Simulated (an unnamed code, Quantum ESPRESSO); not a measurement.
# LiAl3 (Pm-3m): zone-centre phonons, part 2 of 3

Aim: the zone-centre modes of LiAl3 (Pm-3m).

Quantum ESPRESSO 7.5; DFT LDA, scalar-relativistic, plane waves, JTH PAW pseudopotentials.

So far. Step 2 (A first look): No gap opens on this mesh, so smearing is kept; the start stands at -1.6 GPa. Step 4 (Ground state): The cell stands at -0.01 GPa, close enough for phonons. The relaxed cell has a = 3.961 Å (conventional setting).

### 5. Linear response at Γ

At q = 0 one unit cell holds all displacements; symmetry groups them into irreducible representations that are solved one by one. With smeared occupations no response to a homogeneous field can be asked.

ph.in

```
phonons
 &inputph
    prefix='x',
    outdir='./tmp',
    fildyn='g.dyn',
    tr2_ph=1.0d-18,
    alpha_mix(1)=0.4,
    nmix_ph=8,
 /
0.000000000 0.000000000 0.000000000
```

Command:

```console
OMP_NUM_THREADS=1 mpirun -n 4 ph.x -nk 4 -in ph.in > ph.out
```

The log of the run:

```text
[banners, grids, parts of the stress and lines that vanish by symmetry left out]
[banner, memory and clock lines left out]
Program PHONON v.7.5

     ./tmp/x.save/

     file Li.upf: wavefunction(s)  1S 2S 0S 2P 0P renormalized
     file Al.upf: wavefunction(s)  3S 0S 3P 0P renormalized

     IMPORTANT: XC functional enforced from input :
     Exchange-correlation= PW
                           (   1   4   0   0   0   0   0)
     Any further DFT definition will be discarded
     Please, verify this is what you really want

     G-vector sticks info

     negative rho (up, down):  4.000E-03 0.000E+00
     Reading collected, re-writing distributed wavefunctions in ./tmp/

     Number and degeneracy of irreps per q-point
       N         xq(1)         xq(2)         xq(3)   N irreps
       1   0.000000000   0.000000000   0.000000000       4
        3   3   3   3

     Calculation of q =    0.0000000   0.0000000   0.0000000

     phonons

     bravais-lattice index     =            0
     lattice parameter (alat)  =       7.4846  a.u.
     unit-cell volume          =     419.2735 (a.u.)^3
     number of atoms/cell      =            4
     number of atomic types    =            2
     kinetic-energy cut-off    =      50.0000  Ry
     charge density cut-off    =     250.0000  Ry
     convergence threshold     =      1.0E-18
     beta                      =       0.4000
     number of iterations used =            8
     Exchange-correlation= PW
                           (   1   4   0   0   0   0   0)

     celldm(1)=    7.48455  celldm(2)=    0.00000  celldm(3)=    0.00000
     celldm(4)=    0.00000  celldm(5)=    0.00000  celldm(6)=    0.00000

     crystal axes: (cart. coord. in units of alat)
               a(1) = (  1.0000  0.0000  0.0000 )
               a(2) = (  0.0000  1.0000  0.0000 )
               a(3) = (  0.0000  0.0000  1.0000 )

     reciprocal axes: (cart. coord. in units 2 pi/alat)
               b(1) = (  1.0000  0.0000  0.0000 )
               b(2) = (  0.0000  1.0000  0.0000 )
               b(3) = (  0.0000  0.0000  1.0000 )

     Atoms inside the unit cell:

     Cartesian axes

     site n.  atom      mass           positions (alat units)
        1  Li      6.9400   tau(    1) = (    0.00000    0.00000    0.00000  )
        2  Al     26.9815   tau(    2) = (    0.50000    0.50000    0.00000  )
        3  Al     26.9815   tau(    3) = (    0.50000    0.00000    0.50000  )
        4  Al     26.9815   tau(    4) = (    0.00000    0.50000    0.50000  )

     Computing dynamical matrix for
                    q = (   0.0000000   0.0000000   0.0000000 )

     49 Sym.Ops. (with q -> -q+G )

     G cutoff =  354.7414  (  28017 G-vectors)     FFT grid: ( 40, 40, 40)
     G cutoff =  283.7931  (  20005 G-vectors)  smooth grid: ( 36, 36, 36)

     number of k points=    35  Marzari-Vanderbilt smearing, width (Ry)=  0.0200
                       cart. coord. in units 2pi/alat
        k(    1) = (   0.0000000   0.0000000   0.0000000), wk =   0.0039062
        k(    2) = (   0.0000000   0.0000000   0.1250000), wk =   0.0234375
        k(    3) = (   0.0000000   0.0000000   0.2500000), wk =   0.0234375
        [... further k-points left out ...]

     PseudoPot. # 1 for Li read from file:
     ./pseudo/Li.upf
     Pseudo is Projector augmented-wave + core cor, Zval =  3.0
     Shape of augmentation charge: BESSEL
     Using radial grid of  865 points,  5 beta functions with:
                l(1) =   0
                l(2) =   0
                l(3) =   0
                l(4) =   1
                l(5) =   1
     Q(r) pseudized with 0 coefficients

     PseudoPot. # 2 for Al read from file:
     ./pseudo/Al.upf
     Pseudo is Projector augmented-wave + core cor, Zval =  3.0
     Shape of augmentation charge: SINC**2
     Using radial grid of  982 points,  4 beta functions with:
                l(1) =   0
                l(2) =   0
                l(3) =   1
                l(4) =   1
     Q(r) pseudized with 0 coefficients

     Mode symmetry, O_h (m-3m)  point group:

     Atomic displacements:
     There are    4 irreducible representations

     Representation     1      3 modes -  To be done

     Representation     2      3 modes -  To be done

     Representation     3      3 modes -  To be done

     Representation     4      3 modes -  To be done

     Alpha used in Ewald sum =   2.5000

     negative rho (up, down):  4.000E-03 0.000E+00

     Representation #   1 modes #   1   2   3

     Self-consistent Calculation
      thresh= 1.000E-02 alpha_mix =  0.400 |ddv_scf|^2 =  3.211E-08
      thresh= 1.792E-05 alpha_mix =  0.400 |ddv_scf|^2 =  3.953E-10
      thresh= 1.988E-06 alpha_mix =  0.400 |ddv_scf|^2 =  5.938E-11
      thresh= 7.706E-07 alpha_mix =  0.400 |ddv_scf|^2 =  1.928E-13
      thresh= 4.391E-08 alpha_mix =  0.400 |ddv_scf|^2 =  1.608E-14
      thresh= 1.268E-08 alpha_mix =  0.400 |ddv_scf|^2 =  8.869E-16
      thresh= 2.978E-09 alpha_mix =  0.400 |ddv_scf|^2 =  8.161E-18
      thresh= 2.857E-10 alpha_mix =  0.400 |ddv_scf|^2 =  4.119E-19

     End of self-consistent calculation

     Convergence has been achieved

     Representation #   2 modes #   4   5   6

     Self-consistent Calculation
      thresh= 1.000E-02 alpha_mix =  0.400 |ddv_scf|^2 =  2.915E-08
      thresh= 1.707E-05 alpha_mix =  0.400 |ddv_scf|^2 =  4.694E-10
      thresh= 2.167E-06 alpha_mix =  0.400 |ddv_scf|^2 =  7.528E-11
      thresh= 8.677E-07 alpha_mix =  0.400 |ddv_scf|^2 =  3.743E-13
      thresh= 6.118E-08 alpha_mix =  0.400 |ddv_scf|^2 =  2.137E-14
      thresh= 1.462E-08 alpha_mix =  0.400 |ddv_scf|^2 =  7.768E-16
[...]
End of self-consistent calculation

     Convergence has been achieved

     Representation #   3 modes #   7   8   9

     Self-consistent Calculation
[...]
End of self-consistent calculation

     Convergence has been achieved

     Representation #   4 modes #  10  11  12

     Self-consistent Calculation
[...]
thresh= 2.190E-06 alpha_mix =  0.400 |ddv_scf|^2 =  1.649E-10
      thresh= 1.284E-06 alpha_mix =  0.400 |ddv_scf|^2 =  3.371E-12
      thresh= 1.836E-07 alpha_mix =  0.400 |ddv_scf|^2 =  5.572E-12
      thresh= 2.360E-07 alpha_mix =  0.400 |ddv_scf|^2 =  1.204E-14
      thresh= 1.097E-08 alpha_mix =  0.400 |ddv_scf|^2 =  8.314E-16
      thresh= 2.883E-09 alpha_mix =  0.400 |ddv_scf|^2 =  3.168E-18
      thresh= 1.780E-10 alpha_mix =  0.400 |ddv_scf|^2 =  2.851E-19

     End of self-consistent calculation

     Convergence has been achieved

     Number of q in the star =    1
     List of q in the star:
          1   0.000000000   0.000000000   0.000000000

     Diagonalizing the dynamical matrix

     q = (    0.000000000   0.000000000   0.000000000 )

 **************************************************************************
     freq (    1) =       0.102481 [THz] =       3.418393 [cm-1]
     freq (    2) =       0.102481 [THz] =       3.418393 [cm-1]
     freq (    3) =       0.102481 [THz] =       3.418393 [cm-1]
     freq (    4) =       6.494345 [THz] =     216.628033 [cm-1]
     freq (    5) =       6.494345 [THz] =     216.628033 [cm-1]
     freq (    6) =       6.494345 [THz] =     216.628033 [cm-1]
     freq (    7) =       7.992822 [THz] =     266.611831 [cm-1]
     freq (    8) =       7.992822 [THz] =     266.611831 [cm-1]
     freq (    9) =       7.992822 [THz] =     266.611831 [cm-1]
     freq (   10) =      10.968888 [THz] =     365.882707 [cm-1]
     freq (   11) =      10.968888 [THz] =     365.882707 [cm-1]
     freq (   12) =      10.968888 [THz] =     365.882707 [cm-1]
 **************************************************************************

     Mode symmetry, O_h (m-3m)  point group:

     freq (   1-   3) =          3.4  [cm-1]   --> T_1u G_15  G_4- I
     freq (   4-   6) =        216.6  [cm-1]   --> T_2u G_25  G_5-
     freq (   7-   9) =        266.6  [cm-1]   --> T_1u G_15  G_4- I
     freq (  10-  12) =        365.9  [cm-1]   --> T_1u G_15  G_4- I
```

Numbers from this step:

| Property | Result |
| --- | --- |
| largest acoustic frequency at the zone centre before the sum rule | 3.42 cm⁻¹ |
| highest optical zone-centre mode (no LO-TO term) | 365.9 cm⁻¹ |
| lowest optical zone-centre mode | 216.6 cm⁻¹ |

The acoustic modes at Γ come out as far as 3.4 cm⁻¹ from zero, where they should vanish, a small numerical error.

### 6. Modes with the sum rule

A rigid shift of the crystal must cost nothing, but grids and finite bases break this; the acoustic sum rule is imposed before the matrix is diagonalised again.

dynmat.in

```
 &input
    fildyn='g.dyn',
    asr='simple',
    fileig='dynmat.eig',
 /
```

Command:

```console
dynmat.x -in dynmat.in > dynmat.out
```

The log of the run:

```text
[banner, memory and clock lines left out]
Program DYNMAT v.7.5

     Reading Dynamical Matrix from file g.dyn
     ...Force constants read
     ...epsilon and Z* not read (not found on file)
     A direction for q was not specified:TO-LO splitting will be absent

     Polarizability (A^3 units)
     multiply by 1.000000 for Clausius-Mossotti correction
         0.000000    0.000000    0.000000
         0.000000    0.000000    0.000000
         0.000000    0.000000    0.000000

     IR activities are in (D/A)^2/amu units

# mode   [cm-1]    [THz]      IR
    1     -0.00   -0.0000    0.0000
    2     -0.00   -0.0000    0.0000
    3      0.00    0.0000    0.0000
    4    216.62    6.4942    0.0000
    5    216.62    6.4942    0.0000
    6    216.62    6.4942    0.0000
    7    266.58    7.9920    0.0000
    8    266.58    7.9920    0.0000
    9    266.58    7.9920    0.0000
   10    365.75   10.9648    0.0000
   11    365.75   10.9648    0.0000
   12    365.75   10.9648    0.0000

[end of the log left out, with the tail of the file of modes that dynmat.x writes under the same name]
```

This step gave:

| Quantity | Value |
| --- | --- |
| highest optical zone-centre mode (no LO-TO term) | 365.8 cm⁻¹ |

Unit eigenvectors of the mass-weighted matrix after the sum rule; no LO-TO term. Modes at Γ, with each element's share of the kinetic energy:

| mode | frequency (cm⁻¹) | symmetry | Li % | Al % |
| --- | --- | --- | --- | --- |
| 1 | 0.0 | acoustic | 8 | 92 |
| 2 | 0.0 | acoustic | 8 | 92 |
| 3 | 0.0 | acoustic | 8 | 92 |
| 4 | 216.6 | T2u | 0 | 100 |
| 5 | 216.6 | T2u | 0 | 100 |
| 6 | 216.6 | T2u | 0 | 100 |
| 7 | 266.6 | T1u | 11 | 89 |
| 8 | 266.6 | T1u | 11 | 89 |
| 9 | 266.6 | T1u | 11 | 89 |
| 10 | 365.8 | T1u | 81 | 19 |
| 11 | 365.8 | T1u | 81 | 19 |
| 12 | 365.8 | T1u | 81 | 19 |

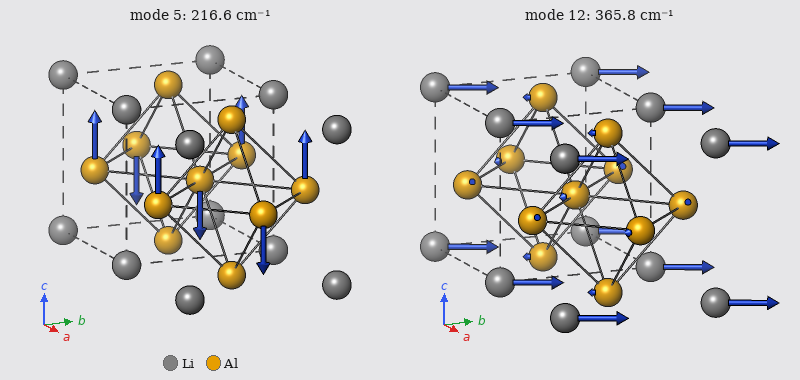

Displacement patterns of modes 5 and 12 at Γ; arrows are exaggerated. 2×1×1 cells are drawn. Some periodic images of atoms are drawn too.

The rule moves no optical mode by more than 0.2 cm⁻¹.

### 7. Sum rules set otherwise: a sum rule for molecules or wires on a crystal

This rule also removes rotations, which suits wires and not a crystal; it is tried to see the harm.

dynmat.in

```
 &input
    fildyn='g.dyn',
    asr='one-dim',
    fileig='dynmat.eig',
 /
```

Command:

```console
dynmat.x -in dynmat.in > dynmat.out
```

The log of the run:

```text
[banner, memory and clock lines left out]
Program DYNMAT v.7.5

     Reading Dynamical Matrix from file g.dyn
     ...Force constants read
     ...epsilon and Z* not read (not found on file)
asr rotation axis in 1D system=    3
     Acoustic Sum Rule: || Z*(ASR) - Z*(orig)|| =    0.000000E+00
     Acoustic Sum Rule: ||dyn(ASR) - dyn(orig)||=    9.576746E-02
     A direction for q was not specified:TO-LO splitting will be absent

     Polarizability (A^3 units)
     multiply by 1.000000 for Clausius-Mossotti correction
         0.000000    0.000000    0.000000
         0.000000    0.000000    0.000000
         0.000000    0.000000    0.000000

     IR activities are in (D/A)^2/amu units

# mode   [cm-1]    [THz]      IR
    1     -0.00   -0.0000    0.0000
    2     -0.00   -0.0000    0.0000
    3      0.00    0.0000    0.0000
    4      0.00    0.0000    0.0000
    5    216.63    6.4943    0.0000
    6    216.63    6.4943    0.0000
    7    246.23    7.3817    0.0000
    8    266.60    7.9926    0.0000
    9    266.60    7.9926    0.0000
   10    364.22   10.9191    0.0000
   11    365.84   10.9676    0.0000
   12    365.84   10.9676    0.0000

[end of the log left out, with the tail of the file of modes that dynmat.x writes under the same name]
```

The run ended normally, but on settings that are not sound.

The fault: a sum rule for molecules or wires on a crystal; 1 optical mode is projected out to zero frequency, as if it were a rotation.

For a crystal the rule has to be 'simple' or 'crystal'.

Zone-centre frequencies as printed; negative means imaginary. Modes:

| mode | frequency (cm⁻¹) |
| --- | --- |
| 1 | 0 |
| 2 | 0 |
| 3 | 0 |
| 4 | 0 |
| 5 | 216.6 |
| 6 | 216.6 |
| 7 | 246.2 |
| 8 | 266.6 |
| 9 | 266.6 |
| 10 | 364.2 |
| 11 | 365.8 |
| 12 | 365.8 |

### 8. Sum rules set otherwise (asr crystal)

The rule can be imposed in more than one way; the choices should agree where the raw error is small.

dynmat.in

```
 &input
    fildyn='g.dyn',
    asr='crystal',
    fileig='dynmat.eig',
 /
```

Command:

```console
dynmat.x -in dynmat.in > dynmat.out
```

The log of the run:

```text
[banner, memory and clock lines left out]
Program DYNMAT v.7.5

     Reading Dynamical Matrix from file g.dyn
     ...Force constants read
     ...epsilon and Z* not read (not found on file)
     Acoustic Sum Rule: || Z*(ASR) - Z*(orig)|| =    0.000000E+00
     Acoustic Sum Rule: ||dyn(ASR) - dyn(orig)||=    7.148428E-05
     A direction for q was not specified:TO-LO splitting will be absent

     Polarizability (A^3 units)
     multiply by 1.000000 for Clausius-Mossotti correction
         0.000000    0.000000    0.000000
         0.000000    0.000000    0.000000
         0.000000    0.000000    0.000000

     IR activities are in (D/A)^2/amu units

# mode   [cm-1]    [THz]      IR
    1     -0.00   -0.0000    0.0000
    2      0.00    0.0000    0.0000
    3      0.00    0.0000    0.0000
    4    216.63    6.4943    0.0000
    5    216.63    6.4943    0.0000
    6    216.63    6.4943    0.0000
    7    266.60    7.9926    0.0000
    8    266.60    7.9926    0.0000
    9    266.60    7.9926    0.0000
   10    365.84   10.9676    0.0000
   11    365.84   10.9676    0.0000
   12    365.84   10.9676    0.0000

[end of the log left out, with the tail of the file of modes that dynmat.x writes under the same name]
```

Zone-centre frequencies as printed; negative means imaginary. Modes:

| mode | frequency (cm⁻¹) |
| --- | --- |
| 1 | 0 |
| 2 | 0 |
| 3 | 0 |
| 4 | 216.6 |
| 5 | 216.6 |
| 6 | 216.6 |
| 7 | 266.6 |
| 8 | 266.6 |
| 9 | 266.6 |
| 10 | 365.8 |
| 11 | 365.8 |
| 12 | 365.8 |

Against the first rule no mode moves by more than 0.1 cm⁻¹.

(Part 2 of 3 ends here.)

[Host names and launcher messages were left out of these logs when they were recorded.]

[Logs are printed without paths, hosts, clocks, repeated set-up lines and the standing remarks that a program may print on its own settings, such as how far it seeks lower states.]

[Hosts, paths, dates, database ids (printed as entryN), source tags and the programs' standing remarks are cut or masked in the printed files.]
